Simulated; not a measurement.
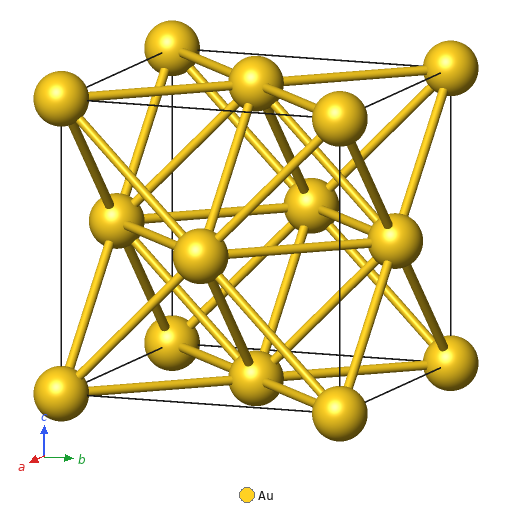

System: Au, space group Fm-3m (No. 225). The picture shows the conventional cell.

Starting cell:
```xyz
1
Lattice="0.0000 2.0350 2.0350 2.0350 0.0000 2.0350 2.0350 2.0350 0.0000" Properties=species:S:1:pos:R:3 pbc="T T T"
Au    0.0000    0.0000    0.0000
```

Method: all-electron LAPW DFT, collinear spins; energies at scaled volumes of the given cell, shape and fractions fixed, counted from the fit's minimum, third-order Birch-Murnaghan fit. Level: RPBE with D4, collinear spin.

k mesh 11×11×11; occupations Fermi–Dirac; smearing width 0.025 eV; potentials all electron LAPW, Dirac moment of small components; program settings basis error eV/atom 0.0005.

What does the calculation give for the energy and pressure against volume? The volume takes the values 15.84, 16.18, 16.52, 16.85, 17.19, 17.53, 17.87 Å³/atom.

A third-order Birch–Murnaghan fit gives V0 = 17.18 Å³/atom, B0 = 163 GPa and B′ = 5.8. The energy is 64.12 meV/atom at volume 15.84 Å³/atom and 12.60 meV/atom at 17.87 Å³/atom; the lowest computed point is at volume 17.19 Å³/atom (0.00 meV/atom), in a single well. The pressure falls from 16.78 GPa at volume 15.84 Å³/atom to −5.66 GPa at 17.87 Å³/atom, and changes sign near 17.19 Å³/atom.

```
volume (Å³/atom)  energy (meV/atom)  pressure (GPa)
           15.84              64.12           16.78
           16.18              34.26           11.71
           16.52              14.42            7.25
           16.85               3.37            3.35
           17.19               0.00           -0.07
           17.53               3.36           -3.06
           17.87              12.60           -5.66
```

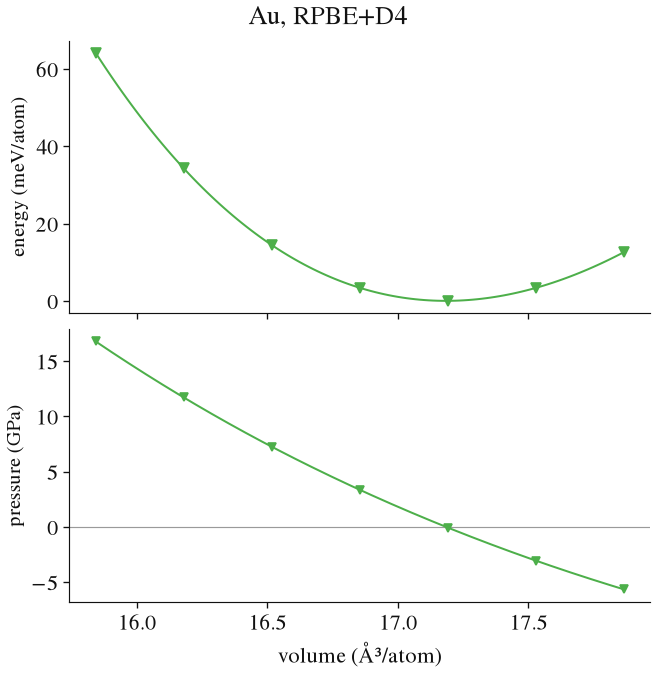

Keep in mind: spin-orbit coupling left out, heavy elements; the program warns: filled band counts differ across k points; the program warns: seeded moment not kept.

Timing: a run of the RPBE+D4 equation of state behind this needed 3.5 min of wall time on one thread of Intel Xeon Platinum 8259CL (Skylake/Cascade Lake). The host was shared, and the program was a development build.
